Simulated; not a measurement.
**Run report: GeCN2, single-point calculation**

GeCN2 (R-3m, 4 atoms in the cell), computed with DFT PBEsol, scalar-relativistic, plane waves, PAW, no spin polarisation.

The structure derives from a Materials Project entry. It belongs to a series of runs on one base structure; here: a random strain and shift of atoms within the space group. Figures and captions count atoms from 1; the log counts them from 0 in places.

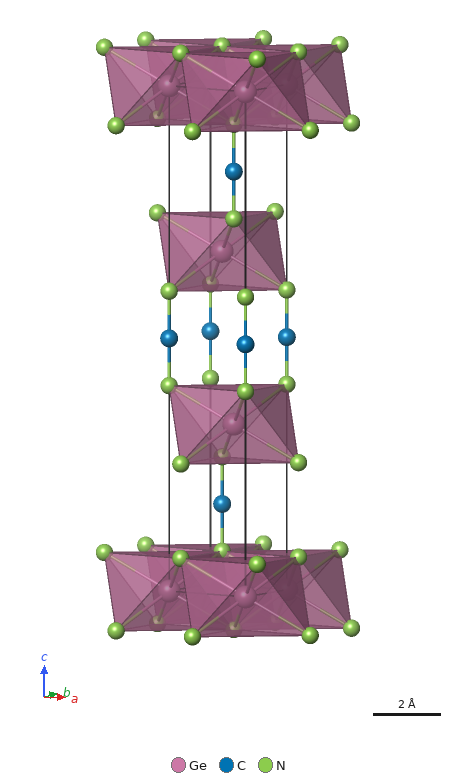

The structure (polyhedral view of the cell 3 times as large as that of the calculation, set on its symmetry axes, seen at an oblique angle; polyhedra are completed across the faces of the cell).

**Input file**
```yaml
crystal:
  lattice:
    - [1.7979878392, 1.0380687629, 5.0811333086]
    - [-1.7979878392, 1.0380687629, 5.0811333086]
    - [0.0, -2.076137526, 5.0811333086]
  atoms:
    - { symbol: Ge, position: [0.0, 0.0, 0.0] }
    - { symbol: C, position: [0.5, 0.5, 0.5] }
    - { symbol: "N", position: [0.4065180173, 0.4065180173, 0.4065180173] }
    - { symbol: "N", position: [0.5934819827, 0.5934819827, 0.5934819827] }
basis:
  ecutwfc: 420
kpoints:
  mp_grid: { grid: [9, 9, 9] }
hamiltonian:
  xc: pbesol
scf:
  occupations: { method: gaussian, width: 0.02 }
output:
  forces: true
  stress: true
  eigenvalues: true
```

Launch command:
```bash
dft run input.yaml --threads 1 --pin off --max-ram 1331MiB --backend cpu --events-out ev --progress --plain --runs-dir out
```

**Output**
```
basis.fft_grid_basis auto: the FFT boxes are laid along the combinations [[1, 0, -1], [0, 1, -1], [0, 0, 1]] of the cell's own vectors, 3.596, 3.596 and 5.489 Å long. The dense box has 25×25×40 points. Along the cell's own vectors, as sized, it would have 40×40×40, 2.56 times as many. Of the 12 symmetry operations that the crystal satisfies within crystal.symmetry.tolerance (time reversal apart; of a slab, those that keep its plane) the dense box along the cell's own vectors carries 12, and the one as laid loses 8 of those. basis.fft_grid_basis: typed keeps the cell's own vectors: state it where this run's energies or levels are differenced outside the engine with another run's, or held beside a run that keeps those vectors.
Engine: dft, x86_64-unknown-linux-gnu
Pseudopotentials: kind: paw
Pseudopotential: Ge, paw, valence charge 14, recommended cutoff 420 eV (normal), Ge.paw
Pseudopotential: C, paw, valence charge 4, recommended cutoff 420 eV (normal), C.paw
Pseudopotential: N, paw, valence charge 5, recommended cutoff 420 eV (normal), N.paw
Functional definition: PBEsol
  exchange = pbesol_x
  correlation = pbesol_c
Crystal: 4 atoms, lattice volume = 56.902 Å³
Basis set: ecut = 420 eV, 1097 PW (Γ), FFT grids on a1−a3, a2−a3, a3, exchange–correlation on 50×50×80 points (8 copies of the dense FFT grid, shifted against one another)
Bands: 18, of which v1, the nominal top of the filled ones, is band 14 counted from 1 (13 counted from 0)
Symmetry: 12 space group operations
Space group: R-3m (ITA 166), of the structure as read, at distance tolerance 3.8e-5 Å
k-points: 85 of 729
Non-local potential: Ge, projectors of the file, l = 0: 2, l = 1: 2, l = 2: 3, l = 3: 1
Non-local potential: C, projectors of the file, l = 0: 2, l = 1: 2, l = 2: 1
Non-local potential: N, projectors of the file, l = 0: 2, l = 1: 2, l = 2: 1
PAW form: soft (Blöchl's): semilocal exchange-correlation on the pseudo side does not see the compensation charge
PAW frozen core: Ge, regenerated for the run's functional, and the local potential with it (the file was generated under x = pbe(κ = 0.804, μ = 0.2195149727645171), c = pbe(β = 0.06672455060314922))
PAW frozen core: C, regenerated for the run's functional, and the local potential with it (the file was generated under x = pbe(κ = 0.804, μ = 0.2195149727645171), c = pbe(β = 0.06672455060314922))
PAW frozen core: N, regenerated for the run's functional, and the local potential with it (the file was generated under x = pbe(κ = 0.804, μ = 0.2195149727645171), c = pbe(β = 0.06672455060314922))
PAW one-centre angular grid: Ge, 590 points (default); XC on 64 Gauss nodes
PAW one-centre angular grid: C, 110 points (default); XC on 64 Gauss nodes
PAW one-centre angular grid: N, 110 points (default); XC on 64 Gauss nodes
Initial density: superposition of atomic densities (neutral atoms: chi_scale 0, normalization atom), corrected by the library's trained network
Initial wavefunctions: pseudopotential atomic-orbital guess
Functional: x = pbesol(κ = 0.804, μ = 0.12345679012345678), c = pbesol(β = 0.046)
SCF iter   1: F=—  HF=-5254.142645 eV  |F-HF|=—  |Δ(HF+E_count)|=         —  Δρ=6.14e-3  dr2=1.26e-2  ethr=1.77e-3  ⟨swp⟩=6.3  Hψ=7277  notcnv=0
preconditioner: auto → none  [insulator: Δε(μ)=0.786 eV  Ē_g=16.887 eV  σ=0.020 eV  W_gap=1.00  n_scr=14 (ndim 8)  ℏωp=26.0 eV  f_vac=0.059  D(μ)=0.00/eV (n_scr^D=0)  ε∞_Penn≈3.4]
SCF iter   2: F=—  HF=-5254.140525 eV  |F-HF|=—  |Δ(HF+E_count)|=   2.12e-3  Δρ=2.46e-3  dr2=3.58e-3  ethr=4.50e-5  ⟨swp⟩=2.2  Hψ=3231  notcnv=0
SCF iter   3: F=—  HF=-5254.140519 eV  |F-HF|=—  |Δ(HF+E_count)|=   5.99e-6  Δρ=2.03e-3  dr2=2.56e-3  ethr=1.28e-5  ⟨swp⟩=2.0  Hψ=2632  notcnv=0
SCF iter   4: F=—  HF=-5254.140211 eV  |F-HF|=—  |Δ(HF+E_count)|=   3.08e-4  Δρ=6.03e-4  dr2=1.40e-4  ethr=9.15e-6  ⟨swp⟩=2.0  Hψ=2150  notcnv=0
SCF iter   5: F=—  HF=-5254.140244 eV  |F-HF|=—  |Δ(HF+E_count)|=   3.32e-5  Δρ=2.02e-4  dr2=1.01e-5  ethr=5.01e-7  ⟨swp⟩=2.0  Hψ=2100  notcnv=0
SCF iter   6: F=—  HF=-5254.140251 eV  |F-HF|=—  |Δ(HF+E_count)|=   6.93e-6  Δρ=5.66e-5  dr2=7.73e-7  ethr=3.59e-8  ⟨swp⟩=2.2  Hψ=2161  notcnv=0
SCF iter   7: F=-5254.140252 eV  HF=-5254.140252 eV  |F-HF|=4.71e-8  |Δ(HF+E_count)|=   1.70e-6  Δρ=8.67e-6  dr2=2.09e-8  ethr=3.57e-10  ⟨swp⟩=3.0  Hψ=5783  notcnv=0
SCF 1 converged in 7 iterations: F = -5254.140252 eV  dr2 = 2.09e-8
  greatest PAW one-centre occupation: 0.999 electrons in one spin orbital (limit 2), on the Ge atom at site 0 (counted from 0), in its partial waves of l = 2
SCF converged after 7 iterations
Free energy (F): -5254.140252 eV
Harris-Foulkes:  -5254.140252 eV  (|F-HF|=4.71e-8)
Internal energy: -5254.140252 eV  (E = F + TS)
E sigma→0 (E₀):  -5254.140252 eV
Fermi energy:    6.369478 eV
--- Per-component energies (eV) ---
  E_band       = -221.829533
  E_kinetic    = 437.550335
  E_local      = -3236.124242  (includes V_loc(G=0)·N_el)
  E_nonlocal   = 531.669651
  E_hartree    = 1326.503759
  E_xc         = -234.056588
  E_vxc        = -265.586901  (∫ρ·V_xc dr)
  E_paw        = -2309.803305  (= ΣΔE_a)
  E_vpaw       = -342.342791  (= ΣTr[D̂ρ^β])
  E_aug_tail   = 0.000468  (compensation charges beyond the density's cutoff)
  E_ewald      = -1770.875566
  E_core_change = 0.995234  (= ΣΔE_core)
  E_smearing   = -0.000000  (= −TS)
  E_closure    = -0.000000  (closes the sum)
  Σ components = -5254.140252   (vs F -5254.140252, Δ=0.00e0)
--- Forces (eV/Å), atoms counted from 1 ---
  atom   1  Ge     0.00000000     0.00000000    -0.00000000
  atom   2  C      0.00000000     0.00000000     0.00000000
  atom   3  N     -0.00000000    -0.00000000     7.73255048
  atom   4  N      0.00000000     0.00000000    -7.73255048
  max |Σ_I F_I| component: 1.85e-17 eV/Å
--- Stress (GPa, compression-positive) ---
       -3.770788       0.000000       0.000000
        0.000000      -3.770788       0.000000
        0.000000       0.000000     -63.311468
  P = ⅓ Tr σ = -23.6177 GPa (-236.177 kbar)
--- Band table (eV; the first three rows and the last of 85) ---
  k-point 0: bands = ["-18.9300", "-18.9201", "-18.9201", "-18.9128", "-18.9128", "-12.0478", "-9.9857", "-5.0718", "0.7170", "1.6431", "1.6431", "3.0852", "3.6237", "3.6237", "7.8396", "8.0701", "8.0701", "10.2092"]
  k-point 1: bands = ["-18.9288", "-18.9216", "-18.9184", "-18.9138", "-18.9127", "-11.9881", "-9.9702", "-4.9630", "0.6177", "1.0349", "1.6176", "3.2618", "3.4231", "3.4750", "7.7026", "8.2547", "8.3273", "10.5377"]
  k-point 2: bands = ["-18.9290", "-18.9233", "-18.9163", "-18.9152", "-18.9104", "-11.8299", "-9.9318", "-4.6451", "-0.3350", "0.7688", "1.5643", "2.5852", "2.9689", "3.6342", "7.5208", "8.6420", "9.1872", "10.4400"]
  k-point 84: bands = ["-18.9287", "-18.9217", "-18.9185", "-18.9138", "-18.9127", "-11.5717", "-10.7356", "-3.4531", "-1.5095", "1.2297", "1.5517", "2.7951", "3.5125", "5.1948", "7.1772", "8.2514", "8.6231", "10.7246"]
```

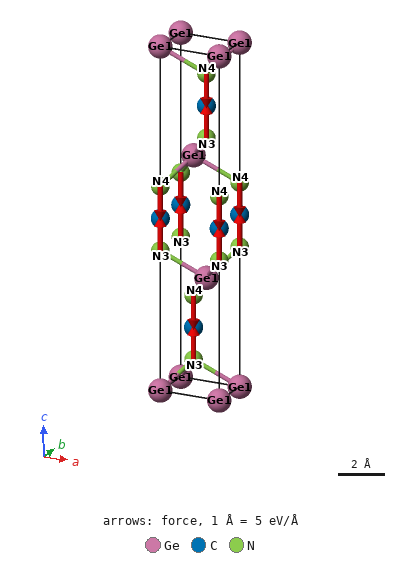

Forces on the atoms as red arrows (ball-and-stick view of the cell 3 times as large as that of the calculation, set on its symmetry axes, seen slightly off an axis; atoms are numbered from 1 in the order of the input). The largest act on N3, N4 (7.73 eV/Å). The geometry is not a stationary point of this energy.

**Summary**

| quantity | value |
| --- | --- |
| outcome | converged |
| space group (tolerance 0.01 Å) | R-3m (166) |
| electrons treated | 28 |
| free energy | −5254.1403 eV |
| Fermi energy | 6.369 eV |
| gap on the k-point mesh | 0.83 eV |
| pressure | −23.62 GPa |
| largest force (length of the vector) | 7.733 eV/Å |
| hardware | 1 thread of an x86-64 CPU, shared host |
| wall time | 11 s |
| peak memory | 0.39 GiB |
